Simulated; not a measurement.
**Single-point calculation, with input and output: C (charge −6)**

The run: single-point calculation of C (Fd-3m, 4 atoms in the cell, total charge −6). Method and program: DFT, PBE, plane waves, PAW, no spin polarisation.

The structure derives from an entry of the Crystallography Open Database. Some settings of this run were made unusual or wrong on purpose. Figures and captions count atoms from 1; the log counts them from 0 in places.

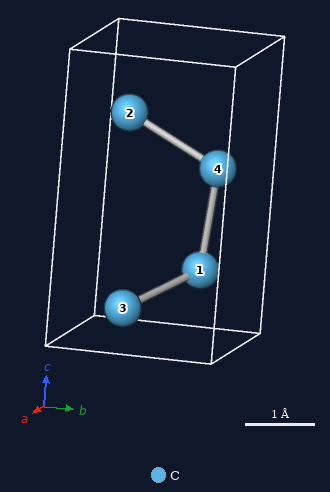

The structure as given in the input (ball-and-stick view of the reduced cell, seen slightly off an axis; atoms are numbered from 1 in the order of the input).

### Input
```yaml
crystal:
  lattice:
    - [8.0039e-06, -1.785740968, -1.7857530644]
    - [-1.7857584539, 1.08832e-05, -1.7857559437]
    - [1.7857687269, 1.7857598791, -3.5715330436]
  atoms:
    - { symbol: C, position: [0.7499987513, 0.7500042494, 0.7499990023] }
    - { symbol: C, position: [0.2500015443, 0.2500007439, 0.2499994407] }
    - { symbol: C, position: [0.3749995685, 0.3749993636, 0.8750001944] }
    - { symbol: C, position: [0.8750001359, 0.874995643, 0.3750013626] }
basis:
  ecutwfc: 420
kpoints:
  mp_grid: { grid: [12, 12, 10] }
hamiltonian:
  xc: pbe
scf:
  occupations: { method: gaussian, width: 0.05 }
  max_iter: 60
output:
  forces: true
  eigenvalues: true
  stress: true
total_charge: -6
```

Hardware: 1 thread of Intel Xeon @ 2.50GHz (Skylake/Cascade Lake), 32 GiB of memory available, shared host.

Run as:
```bash
dft run input.yaml --threads 1 --pin off --max-ram 2560MiB --backend cpu --events-out ev --progress --plain --runs-dir out
```

### What the program printed
```
Warning: the atoms were moved onto the symmetric positions of the space group found under crystal.symmetry.tolerance 1.0e-5 (fractional; no operation is sought that the atoms, as they stand in a round, miss by more than twice it, and no atom is moved by as much as it), and the run uses the moved positions. Before a round's move an operation carried an atom to 8.92e-6 Å from where it should land, the largest such distance. Atom 3 (counting from 0) moved farthest, by 4.46e-6 Å; the longest move in fractions of the cell, of whichever atom, is 0.22 of the tolerance, in 1 round. To run the atoms as typed, lower crystal.symmetry.tolerance until the operations that they miss are no longer found, or set crystal.symmetry.detect: false (a key that needs symmetry detection or time reversal refuses this as the deck is read). The positions used, in the order of the run's atom list: position: [0.7500001478, 0.7500024966750001, 0.7499992215]; position: [0.2500001478, 0.25000249667499996, 0.24999922150000004]; position: [0.37499985220000004, 0.37499750332500004, 0.8750007785]; position: [0.8749998522, 0.8749975033249999, 0.37500077849999996];
Warning: 20 symmetry operations that the atoms keep within the bar at which the run's group was sought (crystal.symmetry.tolerance 1.0e-5, or twice it) were not taken beside the 4 unitary ones that the detection took (of a slab, those that keep its plane). If the more symmetric cell is meant, write the vectors of crystal.lattice to more decimals, or, with the positions in fractional coordinates, give it by lengths and angles (which lays the cell in the standard orientation, to which the deck's other Cartesian keys then refer), with the lengths that are meant to be equal typed equal, the angles likewise, and each angle that the symmetry fixes typed at its exact value (of a frozen-density pass: in the run whose state it reads). The detection then takes those 20 too, where the atoms keep them as a group. The lattice (crystal.lattice as typed, or as saved on a frozen-density pass laid at its state's geometry) misses each of them by more than the tolerance, the farthest off changing a squared length by the fraction 2.3e-5. The run does not impose them: its cell is that one, or, where this deck is also told that its lattice was moved onto its group, that cell laid onto the operations that were taken. If the cell is strained on purpose, what lies past the tolerance is rightly left out.
Engine: dft, x86_64-unknown-linux-gnu
Pseudopotentials: kind: paw
Pseudopotential: C, paw, valence charge 4, recommended cutoff 420 eV (normal), C.paw
Functional definition: PBE
  parameter kappa = 0.804
  parameter beta = 0.06672455060314922
  exchange = pbe_x(kappa = kappa, mu = beta*pi^2/3)
  correlation = pbe_c(beta = beta)
Crystal: 4 atoms, lattice volume = 22.779 Å³
Basis set: ecut = 420 eV, 457 PW (Γ), exchange–correlation on 36×36×60 points (8 copies of the dense FFT grid, shifted against one another)
Bands: 15, of which v1, the nominal top of the filled ones, is band 11 counted from 1 (10 counted from 0)
Symmetry: 4 space group operations
Space group: C2/m (ITA 12), of the structure as read, at distance tolerance 1.4e-5 Å
k-points: 724 of 1440
Non-local potential: C, projectors of the file, l = 0: 2, l = 1: 2, l = 2: 1
PAW form: soft (Blöchl's): semilocal exchange-correlation on the pseudo side does not see the compensation charge
PAW one-centre angular grid: C, 110 points (default); XC on 64 Gauss nodes
Initial density: superposition of atomic densities (neutral atoms scaled as one to the charged cell's electrons: chi_scale 0, normalization atom), corrected by the library's trained network
Initial wavefunctions: pseudopotential atomic-orbital guess
Functional: x = pbe(κ = 0.804, μ = 0.2195149727645171), c = pbe(β = 0.06672455060314922)
SCF iter   1: F=—  HF=-887.049369 eV  |F-HF|=—  |Δ(HF+E_count)|=         —  Δρ=2.36e-1  dr2=1.09e1  ethr=1.77e-3  ⟨swp⟩=5.1  Hψ=56396  notcnv=0
preconditioner: auto → none  [metal: Δε(μ)=0.002 eV  Ē_g=16.810 eV  σ=0.050 eV  W_gap=0.02  n_scr=2 (ndim 8)  ℏωp=36.5 eV  f_vac=0.000  D(μ)=1.62/eV (n_scr^D=22)  sad-step TF]
SCF iter   2: F=—  HF=-884.684320 eV  |F-HF|=—  |Δ(HF+E_count)|=    2.37e0  Δρ=1.42e-1  dr2=4.07e0  ethr=1.77e-3  ⟨swp⟩=2.0  Hψ=27016  notcnv=0  defer=182
SCF iter   3: F=—  HF=-883.277923 eV  |F-HF|=—  |Δ(HF+E_count)|=    1.41e0  Δρ=8.70e-3  dr2=5.55e-3  ethr=1.77e-3  ⟨swp⟩=3.1  Hψ=23742  notcnv=0  defer=182
SCF iter   4: F=—  HF=-883.277131 eV  |F-HF|=—  |Δ(HF+E_count)|=   7.93e-4  Δρ=1.07e-3  dr2=2.05e-4  ethr=2.52e-5  ⟨swp⟩=3.1  Hψ=24560  notcnv=0  defer=172
SCF iter   5: F=—  HF=-883.277060 eV  |F-HF|=—  |Δ(HF+E_count)|=   7.08e-5  Δρ=1.65e-4  dr2=1.92e-6  ethr=9.30e-7  ⟨swp⟩=2.2  Hψ=17929  notcnv=0  defer=172
SCF iter   6: F=—  HF=-883.277066 eV  |F-HF|=—  |Δ(HF+E_count)|=   6.08e-6  Δρ=3.45e-5  dr2=1.86e-7  ethr=4.55e-10  ⟨swp⟩=6.9  Hψ=55660  notcnv=0
SCF iter   7: F=-883.277066 eV  HF=-883.277066 eV  |F-HF|=4.05e-10  |Δ(HF+E_count)|=   6.91e-8  Δρ=3.26e-6  dr2=1.11e-9  ethr=4.55e-10  ⟨swp⟩=4.0  Hψ=35751  notcnv=0
SCF 1 converged in 7 iterations: F = -883.277066 eV  dr2 = 1.11e-9
  greatest PAW one-centre occupation: 0.737 electrons in one spin orbital (limit 2), on the C atom at site 3 (counted from 0), in its partial waves of l = 0
SCF converged after 7 iterations
Free energy (F): -883.277066 eV
Harris-Foulkes:  -883.277066 eV  (|F-HF|=4.05e-10)
Internal energy: -883.274940 eV  (E = F + TS)
E sigma→0 (E₀):  -883.276003 eV
Entropy (-TS):   -0.002126 eV (-0.531 meV/atom)
Fermi energy:    21.416524 eV
--- Per-component energies (eV) ---
  E_band       = 171.665806
  E_kinetic    = 566.154741
  E_local      = -271.004795  (includes V_loc(G=0)·N_el)
  E_nonlocal   = 137.082207
  E_hartree    = 64.495651
  E_xc         = -280.101114
  E_vxc        = -353.286892  (∫ρ·V_xc dr)
  E_paw        = -404.909303  (= ΣΔE_a)
  E_vpaw       = -36.271251  (= ΣTr[D̂ρ^β])
  E_aug_tail   = 0.000045  (compensation charges beyond the density's cutoff)
  E_ewald      = -694.992372
  E_smearing   = -0.002126  (= −TS)
  E_closure    = 0.000000  (closes the sum)
  E_deformation_potential = -128.876438  (in the stress; not in F)
  Σ components = -883.277066   (vs F -883.277066, Δ=0.00e0)
--- Forces (eV/Å), atoms counted from 1 ---
  atom   1  C     -0.02876088    -0.02801738     0.06884057
  atom   2  C     -0.02876088    -0.02801738     0.06884057
  atom   3  C      0.02876088     0.02801738    -0.06884057
  atom   4  C      0.02876088     0.02801738    -0.06884057
  max |Σ_I F_I| component: 3.47e-18 eV/Å
--- Stress (GPa, compression-positive) ---
        6.683253      -0.556478      -1.195555
       -0.556478       6.672833      -1.191204
       -1.195555      -1.191204       9.502213
  P = ⅓ Tr σ = 7.6194 GPa (76.194 kbar)
--- Band table (eV; the first three rows and the last of 724) ---
  k-point 0: bands = ["-9.4436", "-3.2712", "-1.4379", "10.0129", "10.0133", "12.9717", "12.9724", "12.9757", "18.0309", "18.0354", "18.0370", "20.6805", "20.6821", "21.1407", "25.8666"]
  k-point 1: bands = ["-9.3723", "-3.9456", "-0.6433", "10.0572", "10.0576", "12.4205", "12.8304", "12.8310", "18.2155", "18.2170", "18.3639", "20.6906", "20.6921", "21.1193", "25.9202"]
  k-point 2: bands = ["-9.1589", "-5.0036", "0.7736", "10.1896", "10.1900", "11.1008", "12.4715", "12.4720", "18.6790", "18.6805", "19.0349", "20.7064", "20.7080", "21.0543", "26.0758"]
  k-point 723: bands = ["-3.1649", "-3.1649", "1.5145", "1.5145", "5.6849", "5.6849", "7.7286", "7.7286", "17.6692", "17.6692", "23.2335", "23.2335", "25.4828", "25.4828", "26.0044"]
```

### Outcome

| quantity | value |
| --- | --- |
| outcome | converged |
| space group (tolerance 0.01 Å) | Fd-3m (227) |
| electrons treated | 22 |
| free energy | −883.2771 eV |
| Fermi energy | 21.417 eV |
| gap on the k-point mesh | none (metallic) |
| pressure | 7.62 GPa |
| largest force (length of the vector) | 0.080 eV/Å |
| wall time | 16 s |
| peak memory | 0.52 GiB |

A setting was made wrong on purpose: a charge that the system can't hold (`total_charge`). The cell cannot bind or give up so many electrons; the background charge dominates. The run converged all the same; its numbers are those of the faulty input and shouldn't be used. Warnings of the run: near-symmetries of the structure were not used; the structure was made exactly symmetric.
